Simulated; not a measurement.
# SrLi₂SnS₄ splits light in two

SrLi₂SnS₄ in the tetragonal space group I4̄2m; a = 6.659 Å and c = 7.918 Å. The response was computed with r²SCAN, from independent transitions between the bands, on a mesh of 6 × 6 × 6 k-points.

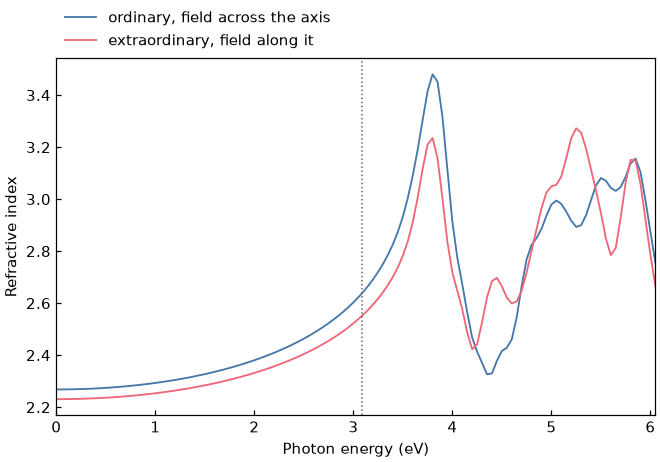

| photon energy (eV) | ordinary | extraordinary | difference |
| --- | --- | --- | --- |
| 0 | 2.268 | 2.231 | −0.037 |
| 1 | 2.293 | 2.253 | −0.040 |
| 2 | 2.380 | 2.331 | −0.049 |

In this calculation the crystal is optically negative below the gap: light polarised along the optic axis sees the lower index, and the difference far below the gap is −0.037. At 3.0 eV, just below the smallest vertical gap on the mesh of 3.09 eV, it is −0.081. The dotted line marks that gap. The run leaves out local fields, which act differently on the two directions, so the difference may come out otherwise with them.

Weak waves in the curves can still stem from the k-mesh. Excitons, which would raise the index near the gap, are left out. r²SCAN as a rule gives too small a gap, and with it too large a refractive index. Spin–orbit coupling, sizeable for Sn, isn't included.

Run time: 48 s on 4 threads of Intel Xeon 6975P-C (Granite Rapids), shared host (SCF and optical response, r2SCAN, SrLi2SnS4, 8 atoms, k-mesh 5×5×5, cutoff 500 eV, dense mesh 6×6×6).
